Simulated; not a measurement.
Run report: Co4O4F, geometry relaxation (part 1 of 3)

The run: geometry relaxation of Co4O4F (slab, 9 atoms in the cell). Method and program: DFT PBEsol, scalar-relativistic, plane waves, PAW, spin-polarised.

The structure derives from an entry of the Crystallography Open Database. The input holds or restrains some coordinates. Forces given for the steps count only the free coordinates. It belongs to a series of runs on one base structure; here: F put at a top Co site. Figures and captions count atoms from 1; the log counts them from 0 in places.

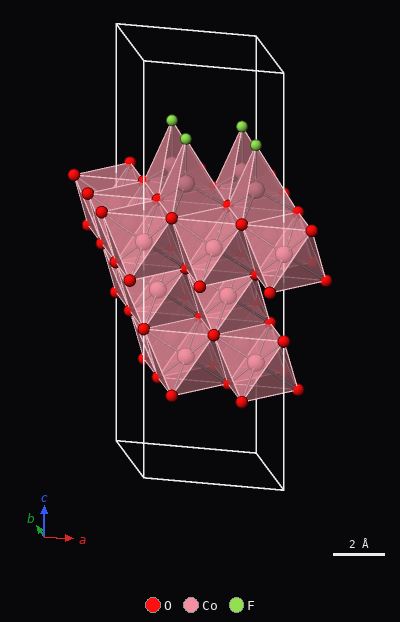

*The input geometry (polyhedral view of the 2 × 2 repeat of the cell, with the vacuum cut short, seen slightly off an axis; polyhedra are completed across the faces of the cell). An atom can appear more than once, as a periodic image.*

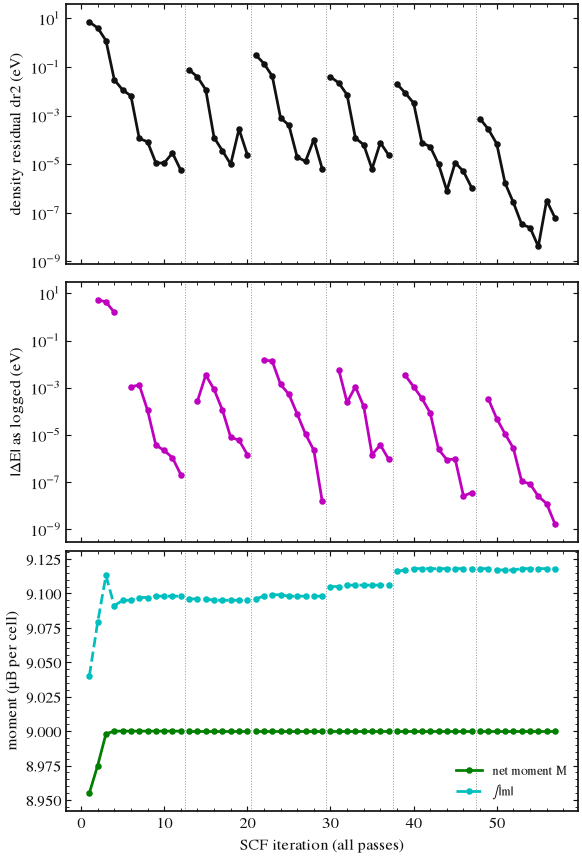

*Convergence of the self-consistent field: density residual dr2, size of the energy change and magnetic moment against the SCF iteration. The dotted lines part the SCF passes of the relaxation: geometry steps, rejected trials and re-solves on a re-selected basis.*

The 6 passes take 8 to 12 iterations each, 57 in all. The net moment stays at 9.0 μB per cell.

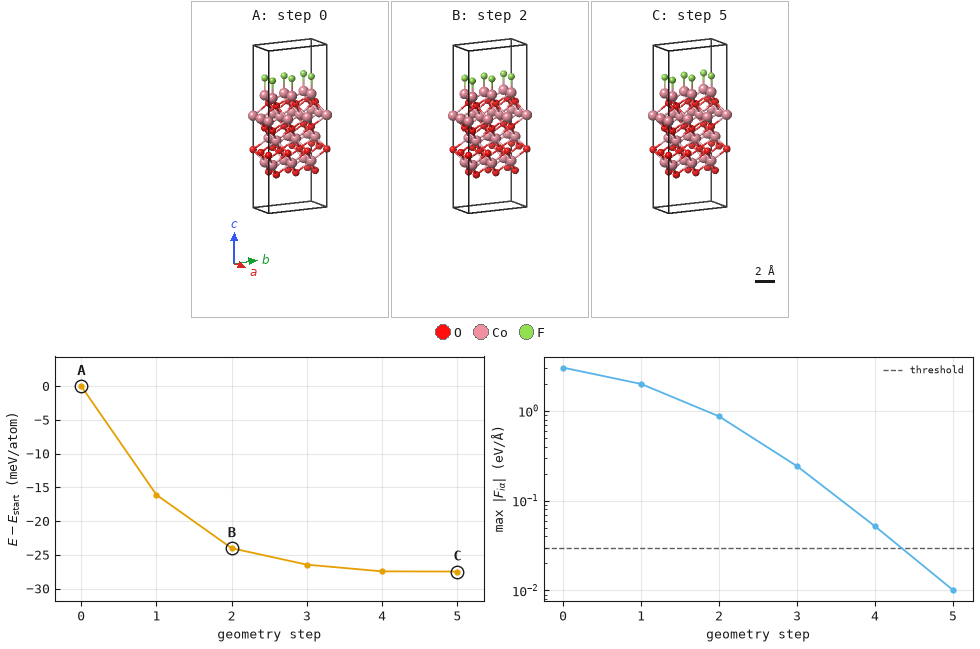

*Frames of the restrained relaxation (ball-and-stick view of the 2 × 3 repeat of the cell, with the vacuum cut short, seen slightly off an axis) above the curves, on which the letters mark them (the first geometry is step 0 here and step 1 in the log).*

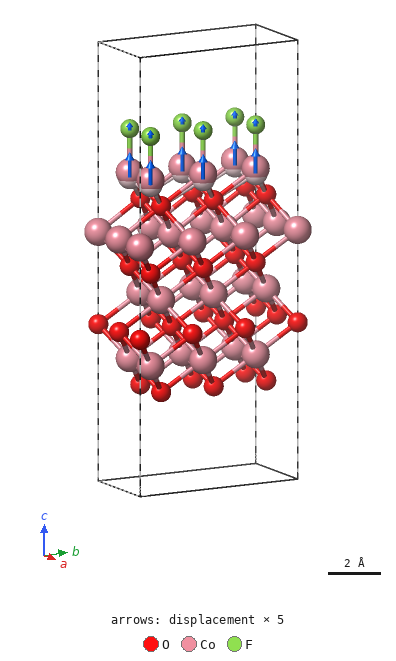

*Start (faint) and end (solid) with the displacements as blue arrows, magnified 5 times (ball-and-stick view of the 2 × 3 repeat of the cell, with the vacuum cut short, seen slightly off an axis).*

The largest move is that of Co8, 0.20 Å. Largest moves by element: Co 0.20 Å, F 0.06 Å, O 0.01 Å. The cell doesn't change. Among the contacts that change: Co8–F9 1.840 → 1.706 Å, O7–Co8 1.972 → 2.081 Å, O5–Co6 2.066 → 2.086 Å, Co6–O7 2.140 → 2.121 Å. Among the angles that change: O7–Co8–O7 96.7° → 90.2°, Co8–O7–Co8 96.7° → 90.2°, Co6–O7–Co8 173.0° → 178.5°. After 5 geometry steps the energy has fallen by 27.5 meV per atom. Largest force component: 3 eV/Å at the start, 0.01 eV/Å at the end. (Atoms are counted from 1 in the order of the input.)

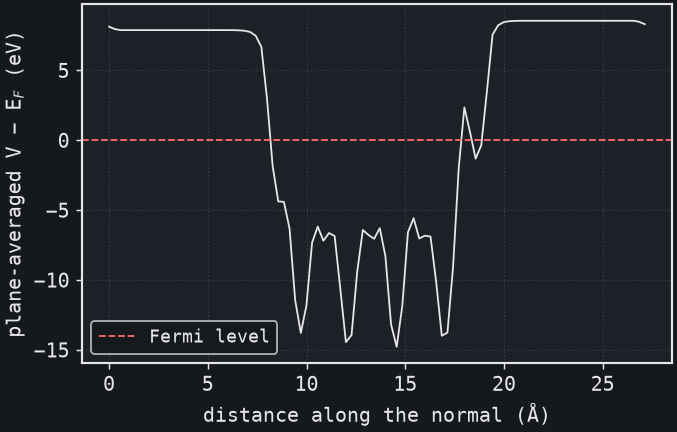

*Plane average of the electrostatic potential energy of an electron across the cell, from the Fermi level.*

The vacuum level lies 8.55 eV above the Fermi level on the upper side and 7.88 eV on the lower.

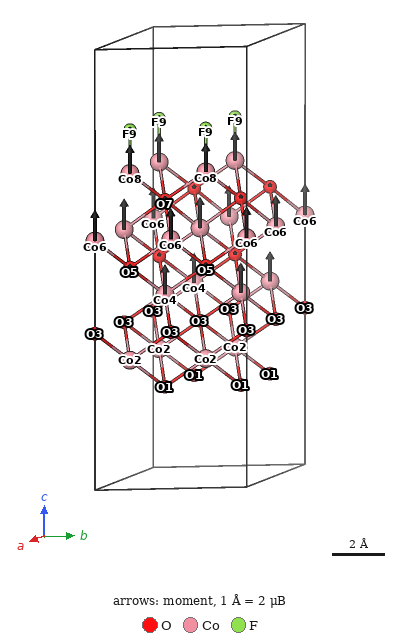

*Magnetic moments of the sites as black arrows (ball-and-stick view of the 2 × 2 repeat of the cell, with the vacuum cut short, seen slightly off an axis; atoms are numbered from 1 in the order of the input); small moments hardly show. The run is collinear, so the axis drawn is arbitrary.*

Site moments: Co6 (2.46 μB); Co4 (2.36 μB); Co8 (2.27 μB); O7 (0.34 μB); O5 (0.33 μB); F9 (0.28 μB); Co2 (0.15 μB), among others. They are counted near the atoms and needn't add up to the moment of the cell.

These pictures come from the run below.

### Input file
```yaml
crystal:
  lattice:
    - [2.9464519542, 0.0, 0.0]
    - [-1.4732259771, 2.5517022434, 0.0]
    - [0.0, 0.0, 27.4201878126]
  atoms:
    - { symbol: O, position: [0.3333333333, 0.6666666667, 0.3099905828], spin: 0.11 }
    - { symbol: Co, position: [0.6666666667, 0.3333333333, 0.3538591361], spin: 0.15 }
    - { symbol: O, position: [0.0, 0.0, 0.3977276896], spin: 0.13 }
    - { symbol: Co, position: [0.3333333333, 0.6666666667, 0.441596243], spin: 2.59 }
    - { symbol: O, position: [0.6666666667, 0.3333333333, 0.4858723708], spin: 0.35 }
    - { symbol: Co, position: [0.0, 0.0, 0.5286495794], spin: 2.62 }
    - { symbol: O, position: [0.3333333333, 0.6666666667, 0.5760069049], spin: 0.36 }
    - { symbol: Co, position: [0.6666666667, 0.3333333333, 0.612376503], spin: 2.35 }
    - { symbol: F, position: [0.6666666667, 0.3333333333, 0.6794803468], spin: 1.0 }
basis:
  ecutwfc: 420
kpoints:
  mp_grid: { grid: [12, 12, 1] }
hamiltonian:
  xc: pbesol
scf:
  occupations: { method: gaussian, width: 0.1 }
output:
  forces: true
  eigenvalues: true
  populations: true
magnetization:
  spin_polarized: true
relax:
  adjacent_minimum: "off"
  f_tol: 0.03
  max_steps: 70
  constraints: [{ sites: [0, 1, 2, 3] }]
efield:
  axis: 3
  dipole_correction: true
  ramp_width: 0.04
```

Run as:
```bash
dft run input.yaml --threads 2 --pin off --max-ram 5120MiB --backend cpu --events-out ev --progress --plain --runs-dir out
```

### Output
```
Engine: dft, aarch64-unknown-linux-gnu
Pseudopotentials: kind: paw
Pseudopotential: O, paw, valence charge 6, recommended cutoff 420 eV (normal), O.paw
Pseudopotential: Co, paw, valence charge 17, recommended cutoff 420 eV (normal), Co.paw
Pseudopotential: F, paw, valence charge 7, recommended cutoff 420 eV (normal), F.paw
Functional definition: PBEsol
  exchange = pbesol_x
  correlation = pbesol_c
Crystal: 9 atoms, lattice volume = 206.158 Å³
Basis set: ecut = 420 eV, 3943 PW (Γ), exchange–correlation on 40×40×384 points (8 copies of the dense FFT grid, shifted against one another)
Bands: 66, of which v1, the nominal top of the filled ones, is band 50 counted from 1 (49 counted from 0)
Symmetry: 6 space group operations
k-points: 19 of 144 (time reversal used)
Non-local potential: O, projectors of the file, l = 0: 2, l = 1: 2, l = 2: 1
Non-local potential: Co, projectors of the file, l = 0: 3, l = 1: 2, l = 2: 3, l = 3: 1
Non-local potential: F, projectors of the file, l = 0: 2, l = 1: 2, l = 2: 1
PAW form: soft (Blöchl's): semilocal exchange-correlation on the pseudo side does not see the compensation charge
PAW frozen core: O, regenerated for the run's functional, and the local potential with it (the file was generated under x = pbe(κ = 0.804, μ = 0.2195149727645171), c = pbe(β = 0.06672455060314922))
PAW frozen core: Co, regenerated for the run's functional, and the local potential with it (the file was generated under x = pbe(κ = 0.804, μ = 0.2195149727645171), c = pbe(β = 0.06672455060314922))
PAW frozen core: F, regenerated for the run's functional, and the local potential with it (the file was generated under x = pbe(κ = 0.804, μ = 0.2195149727645171), c = pbe(β = 0.06672455060314922))
PAW one-centre angular grid: O, 110 points (default); XC on 64 Gauss nodes
PAW one-centre angular grid: Co, 590 points (default); XC on 64 Gauss nodes
PAW one-centre angular grid: F, 110 points (default); XC on 64 Gauss nodes
Initial density: superposition of atomic densities (neutral atoms: chi_scale 0, normalization atom)
Starting moments: Σ|m| = 9.66 μB on 9 of 9 sites
Initial wavefunctions: pseudopotential atomic-orbital guess
Functional: x = pbesol(κ = 0.804, μ = 0.12345679012345678), c = pbesol(β = 0.046)
```

Timing: the PBEsol relaxation behind this (9 atoms in its input) needed 4.8 min of wall time on 2 threads of Arm Neoverse V1, with a peak memory of 0.76 GiB. The host was shared with other jobs. The program was a development build.
